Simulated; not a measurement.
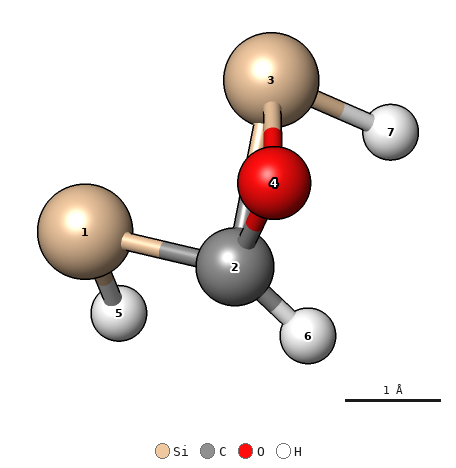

*The structure as given in the input (ball-and-stick view, seen at a tilt; atoms are numbered from 1 in the order of the input).*

Bond lengths as drawn: C–H 1.10 Å, C–O 1.37 Å, C–Si 1.83 to 2.05 Å, H–Si 1.54 to 1.55 Å and O–Si 1.78 Å.

## Single-point calculation, with input and output: CH3OSi2 (charge −1)

System: CH3OSi2, charge −1.
Method: RKS PBE-D4/def2-TZVPPD.

The geometry comes from this level: PBE0-D4/def2-TZVPD.

The input
```yaml
crystal:
  periodic: [false, false, false]
  atoms:
    - {symbol: Si, position_ang: [-0.266311, 1.274210, 0.361536]}
    - {symbol: C, position_ang: [-0.206541, -0.535298, 0.083317]}
    - {symbol: Si, position_ang: [1.558188, -0.353473, 1.112789]}
    - {symbol: O, position_ang: [0.065960, -1.329398, 1.168286]}
    - {symbol: H, position_ang: [0.002748, 1.609600, -1.122338]}
    - {symbol: H, position_ang: [-0.156595, -1.062984, -0.878240]}
    - {symbol: H, position_ang: [2.204920, -1.003065, -0.137588]}
basis:
  gaussian: {orbitals: "def2-TZVPPD.json"}
total_charge: -1
hamiltonian: {xc: pbe, dispersion: d4}
```

Run on 2 threads of Arm Neoverse V2, 23 GiB of memory available, shared host.

Command:
```bash
dft run in.yaml --threads 2 --pin off --events-out ev --progress --plain --max-ram 4352MiB
```

Output
```
Functional definition: PBE
  name "PBE"
  cite "Perdew, Burke & Ernzerhof, Phys. Rev. Lett. 77, 3865 (1996) doi:10.1103/PhysRevLett.77.3865"
  parent pbe
  parameter kappa = 0.804
  parameter beta = 0.06672455060314922
  exchange = pbe_x(kappa = kappa, mu = beta*pi^2/3)
  correlation = pbe_c(beta = beta)
1145 factors; their error is unknown
mean field evaluation 1: about -18875.5908 eV, gradient 2.9e1 eV
mean field evaluation 2: about -18868.3874 eV, gradient 5.6e1 eV
mean field evaluation 4: about -18877.7247 eV, gradient 7.7e0 eV
mean field evaluation 8: about -18877.8743 eV, gradient 2.3e-1 eV
mean field evaluation 16: about -18877.8457 eV, gradient 2.8e-4 eV
mean field -18877.84567747 eV, -693.7480327835 hartree, gradient 6.1e-5 eV, S^2 0.000000; 0 other end points of the search recorded, 0 dependent functions left out
reference -18877.84572441 eV, -693.7480345085 hartree; 23, 23 occupied and 201, 201 virtual orbitals, 1145 factors
Total energy: -18878.07246359 eV, -693.7563670197 hartree
```

Results in brief

| quantity | value |
| --- | --- |
| outcome | converged |
| total energy | −18878.0725 eV |
| mean-field energy | −18877.8457 eV |
| dispersion energy | −0.2267 eV |
| SCF solution under orbital rotations | stable |
| wall time | 2.9 s (CPU time 5.5 s) |
| peak memory | 0.28 GiB |
